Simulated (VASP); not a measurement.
# Neighbours in LaSe, shell by shell

LaSe, cubic, space group Fm3̄m (No. 225), with a = 6.102 Å. Cell and atoms were relaxed with PBE in VASP.

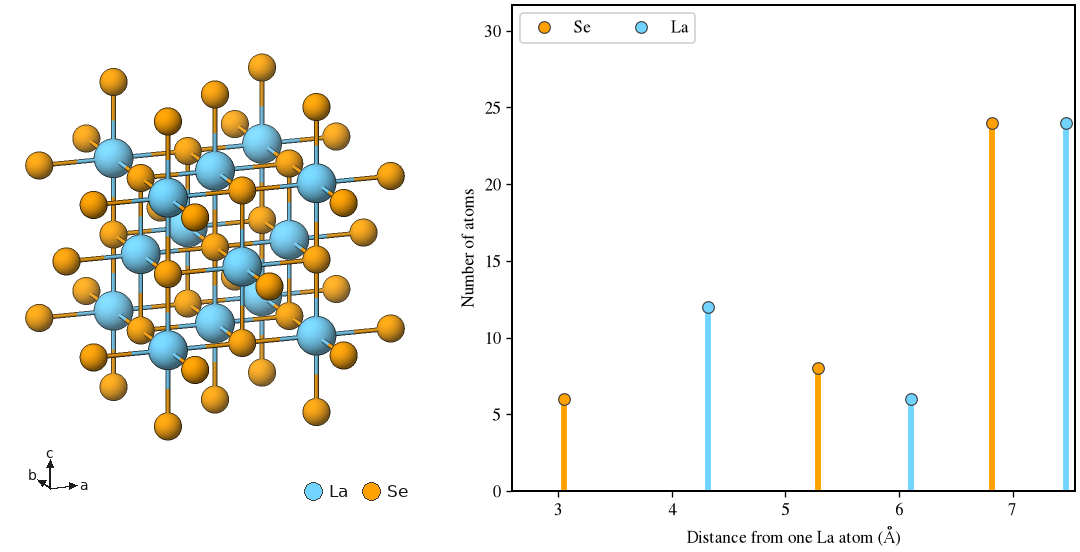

Counting outward from one La, the atoms come in shells: 6 Se at 3.05 Å, 12 La at 4.32 Å, 8 Se at 5.28 Å and 6 La at 6.10 Å. These are the distances at which a pair distribution function of the crystal peaks. The nearest other La atoms lie 4.32 Å away, 1.41 times as far as the first shell.

| distance (Å) | element | atoms |
| --- | --- | --- |
| 3.051 | Se | 6 |
| 4.315 | La | 12 |
| 5.285 | Se | 8 |
| 6.102 | La | 6 |
| 6.823 | Se | 24 |
| 7.474 | La | 24 |

Measured cost: 91 s on 2 MPI ranks of Intel Xeon Platinum 8488C (Sapphire Rapids), shared host (VASP, cell relaxation, PBE, LaSe, 2 atoms, k-mesh 12×12×12, cutoff 450 eV).
